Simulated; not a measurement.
**Geometry relaxation, with input and output: MgGa$_{8}$N$_{8}$ (part 1 of 3)**

MgGa$_{8}$N$_{8}$ (slab, 17 atoms in the cell), computed with DFT PBE, scalar-relativistic, plane waves, PAW, PAW set soft_1, no spin polarisation.

The structure derives from an entry of the Crystallography Open Database. The input holds or restrains some coordinates. Forces given for the steps count only the free coordinates.

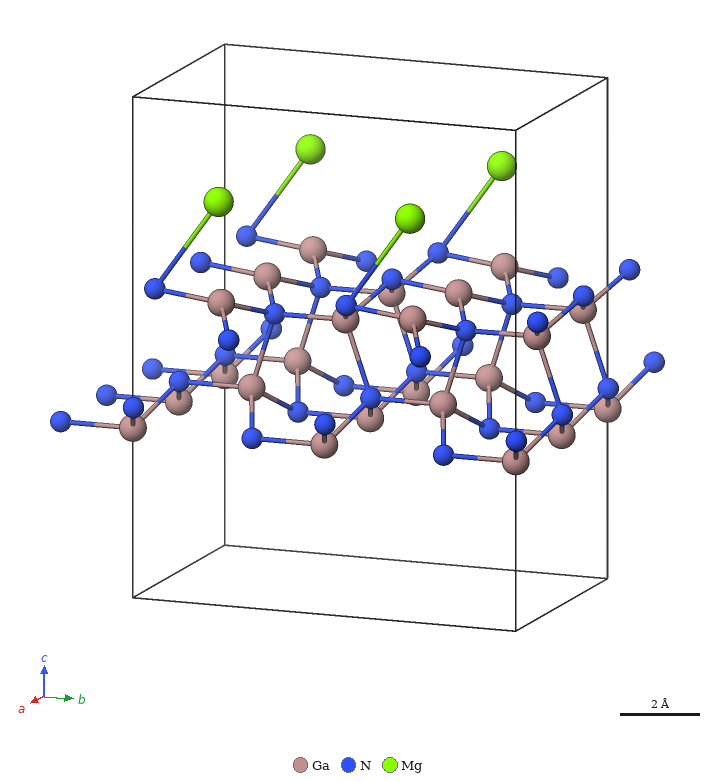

Figure 1. The structure as given in the input (ball-and-stick view of the 1 × 2 repeat of the cell, with the vacuum cut short, seen slightly off an axis; bonded neighbours outside the cell are drawn too). An atom can appear more than once, as a periodic image.

## Input
```yaml
crystal:
  lattice:
    - [6.4373054514, 0.0, 0.0]
    - [0.0, 5.2434880734, 0.0]
    - [0.0, 0.0, 19.19107783]
  atoms:
    - { symbol: Ga, position: [0.0, 0.0008659249, 0.2084301901] }
    - { symbol: Ga, position: [0.5, 0.0008659249, 0.2084301901] }
    - { symbol: "N", position: [0.0, 0.6241340751, 0.2084301901] }
    - { symbol: "N", position: [0.5, 0.6241340751, 0.2084301901] }
    - { symbol: Ga, position: [0.25, 0.5008659249, 0.2568456578] }
    - { symbol: Ga, position: [0.75, 0.5008659249, 0.2568456578] }
    - { symbol: "N", position: [0.25, 0.1241340751, 0.2568456578] }
    - { symbol: "N", position: [0.75, 0.1241340751, 0.2568456578] }
    - { symbol: Ga, position: [0.25, 0.9918618155, 0.3610150163] }
    - { symbol: Ga, position: [0.75, 0.9918618155, 0.3610150163] }
    - { symbol: "N", position: [0.25, 0.6214454683, 0.3602829984] }
    - { symbol: "N", position: [0.75, 0.6214454683, 0.3602829984] }
    - { symbol: Ga, position: [0.0, 0.4623164214, 0.3897090821] }
    - { symbol: Ga, position: [0.5, 0.4623164214, 0.3897090821] }
    - { symbol: "N", position: [0.0, 0.115521964, 0.4007632035] }
    - { symbol: "N", position: [0.5, 0.115521964, 0.4007632035] }
    - { symbol: Mg, position: [0.0, 0.4488552974, 0.5268634686] }
basis:
  ecutwfc: 420
kpoints:
  mp_grid: { grid: [4, 5, 1] }
hamiltonian:
  xc: pbe
  pseudopotentials: { kind: paw, paw: { folder: soft_1 } }
scf:
  occupations: { method: gaussian, width: 0.05 }
output:
  forces: true
  eigenvalues: true
  write_density: true
  write_potential: true
  elf: true
  volumetric_format: npy
relax:
  adjacent_minimum: "off"
  f_tol: 0.025
  max_steps: 16
  constraints:
    - { sites: [0, 1, 2, 3, 4, 5, 6, 7, 8, 9, 10, 11, 12, 13, 14, 15] }
    - { sites: [16], fix: xy }
efield:
  axis: 3
  dipole_correction: true
  ramp_width: 0.04
```

Launch command:
```bash
dft run input.yaml --threads 4 --pin off --max-ram 12288MiB --backend cpu --events-out ev --progress --plain --runs-dir out
```

## The program's output
```
Engine: dft, aarch64-unknown-linux-gnu
Pseudopotentials: kind: paw
Pseudopotential: Ga, paw, valence charge 13, recommended cutoff 420 eV (normal), [file]
Pseudopotential: N, paw, valence charge 5, recommended cutoff 420 eV (normal), [file]
Pseudopotential: Mg, paw, valence charge 10, recommended cutoff 420 eV (normal), [file]
Functional definition: PBE
  parameter kappa = 0.804
  parameter beta = 0.06672455060314922
  exchange = pbe_x(kappa = kappa, mu = beta*pi^2/3)
  correlation = pbe_c(beta = beta)
Crystal: 17 atoms, lattice volume = 647.774 Å³
Basis set: ecut = 420 eV, 12697 PW (Γ), exchange–correlation on 90×72×270 points (8 copies of the dense FFT grid, shifted against one another)
Bands: 94, of which v1, the nominal top of the filled ones, is band 77 counted from 1 (76 counted from 0)
Symmetry: 2 space group operations
Space group: Pm (ITA 6), of the structure as read, at distance tolerance 8.7e-5 Å
k-points: 9 of 20 (time reversal used)
Non-local potential: Ga, projectors of the file, l = 0: 2, l = 1: 2, l = 2: 3, l = 3: 1
Non-local potential: N, projectors of the file, l = 0: 2, l = 1: 2, l = 2: 1
Non-local potential: Mg, projectors of the file, l = 0: 3, l = 1: 2, l = 2: 1
PAW form: soft (Blöchl's): semilocal exchange-correlation on the pseudo side does not see the compensation charge
PAW one-centre angular grid: Ga, 590 points (default); XC on 64 Gauss nodes
PAW one-centre angular grid: N, 110 points (default); XC on 64 Gauss nodes
PAW one-centre angular grid: Mg, 110 points (default); XC on 64 Gauss nodes
Initial density: superposition of atomic densities (neutral atoms: chi_scale 0, normalization atom)
Initial wavefunctions: pseudopotential atomic-orbital guess
Functional: x = pbe(κ = 0.804, μ = 0.2195149727645171), c = pbe(β = 0.06672455060314922)
SCF iter   1: F=—  HF=-35279.603317 eV  |F-HF|=—  |Δ(HF+E_count)|=         —  Δρ=9.29e-2  dr2=8.30e1  ethr=3.10e-3  p=-0.000 e·Å  D=-2.31e-6 V/Å  ΔV_dip=0.00 eV  dr2_dipole=1.95e0  V_vac-E_F(+/−)=6.26/6.26 eV  ⟨swp⟩=6.6  Hψ=3503  notcnv=0  defer=34
efield: sawtooth ramp at fractional position 0.8476 (placed from the atoms, in the widest stretch of the axis that holds none; the zero of the levels goes with the place), width 0.0400; the density the first Hamiltonian is built on has a dipole p = -0.000 e·Å; the dipole correction subtracts the counter field D = -2.31e-6 V/Å, which shifts the + side's vacuum level by +0.00 eV against the − side's; the planar-averaged density in the ramp window peaks in size at 6.9e-6 e/Å³
preconditioner: auto → LDOS  [metal: Δε(μ)=0.057 eV  Ē_g=15.020 eV  σ=0.050 eV  W_gap=0.45  n_scr=102 (ndim 8)  ℏωp=17.6 eV  f_vac=0.575  D(μ)=3.40/eV (n_scr^D=4)  β→1.0]
SCF iter   2: F=—  HF=-35291.817920 eV  |F-HF|=—  |Δ(HF+E_count)|=    1.22e1  Δρ=1.36e-1  dr2=1.70e2  ethr=3.10e-3  p=0.336 e·Å  D=9.40e-2 V/Å  ΔV_dip=-1.80 eV  dr2_dipole=5.87e0  V_vac-E_F(+/−)=1.42/3.22 eV  ⟨swp⟩=6.0  Hψ=2244  notcnv=0  defer=99
SCF iter   3: F=—  HF=-35261.097481 eV  |F-HF|=—  |Δ(HF+E_count)|=    3.07e1  Δρ=3.81e-2  dr2=9.05e0  ethr=3.10e-3  p=0.144 e·Å  D=4.03e-2 V/Å  ΔV_dip=-0.77 eV  dr2_dipole=2.78e-2  V_vac-E_F(+/−)=4.05/4.82 eV  ⟨swp⟩=3.8  Hψ=1962  notcnv=0  defer=96
SCF iter   4: F=—  HF=-35259.054643 eV  |F-HF|=—  |Δ(HF+E_count)|=    2.04e0  Δρ=9.56e-3  dr2=1.36e0  ethr=3.10e-3  p=0.165 e·Å  D=4.60e-2 V/Å  ΔV_dip=-0.88 eV  dr2_dipole=5.82e-3  V_vac-E_F(+/−)=3.66/4.54 eV  ⟨swp⟩=3.0  Hψ=1792  notcnv=0  defer=109
SCF iter   5: F=—  HF=-35258.820093 eV  |F-HF|=—  |Δ(HF+E_count)|=   2.35e-1  Δρ=5.34e-3  dr2=3.41e-1  ethr=8.81e-4  p=0.201 e·Å  D=5.61e-2 V/Å  ΔV_dip=-1.08 eV  dr2_dipole=4.80e-4  V_vac-E_F(+/−)=3.79/4.87 eV  ⟨swp⟩=2.9  Hψ=1338  notcnv=0  defer=111
SCF iter   6: F=—  HF=-35258.767819 eV  |F-HF|=—  |Δ(HF+E_count)|=   5.23e-2  Δρ=1.56e-3  dr2=2.28e-2  ethr=2.22e-4  p=0.171 e·Å  D=4.77e-2 V/Å  ΔV_dip=-0.91 eV  dr2_dipole=5.98e-4  V_vac-E_F(+/−)=3.74/4.66 eV  ⟨swp⟩=2.2  Hψ=1278  notcnv=0  defer=113
SCF iter   7: F=—  HF=-35258.767637 eV  |F-HF|=—  |Δ(HF+E_count)|=   1.82e-4  Δρ=7.79e-4  dr2=6.31e-3  ethr=1.48e-5  p=0.165 e·Å  D=4.60e-2 V/Å  ΔV_dip=-0.88 eV  dr2_dipole=1.50e-4  V_vac-E_F(+/−)=3.72/4.60 eV  ⟨swp⟩=2.0  Hψ=1321  notcnv=0  defer=113
SCF iter   8: F=—  HF=-35258.767738 eV  |F-HF|=—  |Δ(HF+E_count)|=   1.02e-4  Δρ=3.16e-4  dr2=1.43e-3  ethr=4.10e-6  p=0.164 e·Å  D=4.59e-2 V/Å  ΔV_dip=-0.88 eV  dr2_dipole=4.06e-4  V_vac-E_F(+/−)=3.73/4.61 eV  ⟨swp⟩=2.1  Hψ=1300  notcnv=0  defer=112
SCF iter   9: F=—  HF=-35258.767740 eV  |F-HF|=—  |Δ(HF+E_count)|=   1.96e-6  Δρ=1.17e-4  dr2=9.95e-5  ethr=9.27e-7  p=0.158 e·Å  D=4.43e-2 V/Å  ΔV_dip=-0.85 eV  dr2_dipole=9.22e-6  V_vac-E_F(+/−)=3.75/4.59 eV  ⟨swp⟩=2.0  Hψ=1020  notcnv=0  defer=112
SCF iter  10: F=-35258.767765 eV  HF=-35258.767769 eV  |F-HF|=3.86e-6  |Δ(HF+E_count)|=   2.83e-5  Δρ=4.66e-5  dr2=1.47e-5  ethr=1.01e-8  p=0.157 e·Å  D=4.40e-2 V/Å  ΔV_dip=-0.84 eV  dr2_dipole=1.90e-7  V_vac-E_F(+/−)=3.75/4.59 eV  ⟨swp⟩=25.7  Hψ=10565  notcnv=0
SCF 1 converged in 10 iterations: F = -35258.767765 eV  dr2 = 1.47e-5
  greatest PAW one-centre occupation: 1.000 electrons in one spin orbital (limit 2), on the Mg atom at site 16 (counted from 0), in its partial waves of l = 0
relax step   1: F+E_penalty+E_count = -35258.76776476 eV  Δ(F+E_penalty+E_count) = +0.000e0 eV  max|allowed force component| = 6.496e-1 eV/Å  Δτ_max = 0.0000 Å  (10 SCF iters, dr2 threshold 1.56e-5 eV, accepted)
Initial density: handed on by an earlier stage of this run
Initial wavefunctions: those handed on with the density
iter 1 solved again at ethr=3.51e-6 eV; its pass at ethr=3.10e-3 eV (dr2=5.41e-3 eV) is discarded
SCF iter   1: F=—  HF=-35258.822698 eV  |F-HF|=—  |Δ(HF+E_count)|=         —  Δρ=6.38e-4  dr2=5.25e-3  ethr=3.51e-6  p=0.157 e·Å  D=4.40e-2 V/Å  ΔV_dip=-0.84 eV  dr2_dipole=2.57e-4  V_vac-E_F(+/−)=3.78/4.62 eV  ⟨swp⟩=3.0  Hψ=2663  notcnv=0  defer=111
efield: sawtooth ramp at fractional position 0.8476 (handed on by an earlier solve), width 0.0400; the density the first Hamiltonian is built on has a dipole p = 0.157 e·Å; the dipole correction subtracts the counter field D = 4.40e-2 V/Å, which shifts the + side's vacuum level by -0.84 eV against the − side's; the planar-averaged density in the ramp window peaks in size at 7.0e-6 e/Å³
preconditioner: auto → Resta (q_TF=auto, 2.147 Å⁻¹)  ε∞=2.5  [insulator: Δε(μ)=0.918 eV  Ē_g=14.413 eV  σ=0.050 eV  W_gap=1.00  n_scr=102 (ndim 8)  ℏωp=17.6 eV  f_vac=0.594  D(μ)=0.00/eV (n_scr^D=0)  ε∞_Penn≈2.5  vacuum switching on, ρ_ref=1.5e-2 e/Å³]
SCF iter   2: F=—  HF=-35258.821856 eV  |F-HF|=—  |Δ(HF+E_count)|=   8.42e-4  Δρ=3.17e-4  dr2=1.48e-3  ethr=3.41e-6  p=0.145 e·Å  D=4.06e-2 V/Å  ΔV_dip=-0.78 eV  dr2_dipole=5.02e-4  V_vac-E_F(+/−)=3.82/4.60 eV  ⟨swp⟩=2.0  Hψ=955  notcnv=0  defer=111
SCF iter   3: F=—  HF=-35258.821827 eV  |F-HF|=—  |Δ(HF+E_count)|=   2.94e-5  Δρ=2.31e-4  dr2=1.21e-3  ethr=9.59e-7  p=0.162 e·Å  D=4.52e-2 V/Å  ΔV_dip=-0.87 eV  dr2_dipole=5.45e-4  V_vac-E_F(+/−)=3.77/4.63 eV  ⟨swp⟩=2.1  Hψ=1264  notcnv=0  defer=111
SCF iter   4: F=—  HF=-35258.821663 eV  |F-HF|=—  |Δ(HF+E_count)|=   1.64e-4  Δρ=9.27e-5  dr2=7.70e-5  ethr=7.86e-7  p=0.154 e·Å  D=4.32e-2 V/Å  ΔV_dip=-0.83 eV  dr2_dipole=6.64e-6  V_vac-E_F(+/−)=3.78/4.61 eV  ⟨swp⟩=2.0  Hψ=886  notcnv=0  defer=111
SCF iter   5: F=-35258.821657 eV  HF=-35258.821671 eV  |F-HF|=1.37e-5  |Δ(HF+E_count)|=   7.79e-6  Δρ=5.11e-5  dr2=2.48e-5  ethr=1.71e-8  p=0.155 e·Å  D=4.34e-2 V/Å  ΔV_dip=-0.83 eV  dr2_dipole=1.01e-7  V_vac-E_F(+/−)=3.78/4.61 eV  ⟨swp⟩=21.8  Hψ=9960  notcnv=0
SCF 2 converged in 5 iterations: F = -35258.821657 eV  dr2 = 2.48e-5
relax step   2: F+E_penalty+E_count = -35258.82165711 eV  Δ(F+E_penalty+E_count) = -5.389e-2 eV  max|allowed force component| = 3.328e-1 eV/Å  Δτ_max = 0.1119 Å  (5 SCF iters, dr2 threshold 2.64e-5 eV, accepted)
SCF iter   1: F=—  HF=-35258.847768 eV  |F-HF|=—  |Δ(HF+E_count)|=         —  Δρ=5.98e-4  dr2=4.91e-3  ethr=3.87e-5  p=0.155 e·Å  D=4.34e-2 V/Å  ΔV_dip=-0.83 eV  dr2_dipole=3.18e-4  V_vac-E_F(+/−)=3.81/4.64 eV  ⟨swp⟩=6.7  Hψ=2276  notcnv=0  defer=110
efield: sawtooth ramp at fractional position 0.8476 (handed on by an earlier solve), width 0.0400; the density the first Hamiltonian is built on has a dipole p = 0.155 e·Å; the dipole correction subtracts the counter field D = 4.34e-2 V/Å, which shifts the + side's vacuum level by -0.83 eV against the − side's; the planar-averaged density in the ramp window peaks in size at 1.2e-5 e/Å³
preconditioner: auto → Resta (q_TF=auto, 2.147 Å⁻¹)  ε∞=2.5  [insulator: Δε(μ)=0.910 eV  Ē_g=14.400 eV  σ=0.050 eV  W_gap=1.00  n_scr=102 (ndim 8)  ℏωp=17.6 eV  f_vac=0.592  D(μ)=0.00/eV (n_scr^D=0)  ε∞_Penn≈2.5  vacuum switching on, ρ_ref=1.5e-2 e/Å³]
SCF iter   2: F=—  HF=-35258.847187 eV  |F-HF|=—  |Δ(HF+E_count)|=   5.81e-4  Δρ=3.17e-4  dr2=1.53e-3  ethr=3.19e-6  p=0.142 e·Å  D=3.98e-2 V/Å  ΔV_dip=-0.76 eV  dr2_dipole=5.39e-4  V_vac-E_F(+/−)=3.85/4.62 eV  ⟨swp⟩=2.0  Hψ=1145  notcnv=0  defer=110
SCF iter   3: F=—  HF=-35258.847180 eV  |F-HF|=—  |Δ(HF+E_count)|=   7.74e-6  Δρ=2.36e-4  dr2=1.21e-3  ethr=9.91e-7  p=0.159 e·Å  D=4.44e-2 V/Å  ΔV_dip=-0.85 eV  dr2_dipole=5.29e-4  V_vac-E_F(+/−)=3.79/4.65 eV  ⟨swp⟩=2.0  Hψ=1023  notcnv=0  defer=110
SCF iter   4: F=—  HF=-35258.847034 eV  |F-HF|=—  |Δ(HF+E_count)|=   1.45e-4  Δρ=9.01e-5  dr2=7.55e-5  ethr=7.84e-7  p=0.152 e·Å  D=4.25e-2 V/Å  ΔV_dip=-0.82 eV  dr2_dipole=3.85e-6  V_vac-E_F(+/−)=3.82/4.63 eV  ⟨swp⟩=2.0  Hψ=888  notcnv=0  defer=110
SCF iter   5: F=—  HF=-35258.847046 eV  |F-HF|=—  |Δ(HF+E_count)|=   1.13e-5  Δρ=4.91e-5  dr2=2.25e-5  ethr=4.91e-8  p=0.152 e·Å  D=4.26e-2 V/Å  ΔV_dip=-0.82 eV  dr2_dipole=2.98e-11  V_vac-E_F(+/−)=3.81/4.63 eV  ⟨swp⟩=2.0  Hψ=1334  notcnv=0  defer=110
SCF iter   6: F=-35258.847047 eV  HF=-35258.847047 eV  |F-HF|=5.71e-7  |Δ(HF+E_count)|=   9.19e-7  Δρ=1.51e-5  dr2=1.85e-6  ethr=4.49e-9  p=0.153 e·Å  D=4.27e-2 V/Å  ΔV_dip=-0.82 eV  dr2_dipole=9.37e-9  V_vac-E_F(+/−)=3.81/4.63 eV  ⟨swp⟩=21.4  Hψ=9291  notcnv=0
SCF 3 converged in 6 iterations: F = -35258.847047 eV  dr2 = 1.85e-6
relax step   3: F+E_penalty+E_count = -35258.84704708 eV  Δ(F+E_penalty+E_count) = -2.539e-2 eV  max|allowed force component| = 1.075e-1 eV/Å  Δτ_max = 0.1193 Å  (6 SCF iters, dr2 threshold 6.92e-6 eV, accepted)
```

The PBE relaxation behind this (17 atoms in its input) took 2.9 min of wall time on 4 threads of Arm Neoverse N1, with a peak memory of 1.6 GiB. The host was shared with other jobs. The program was a development build.
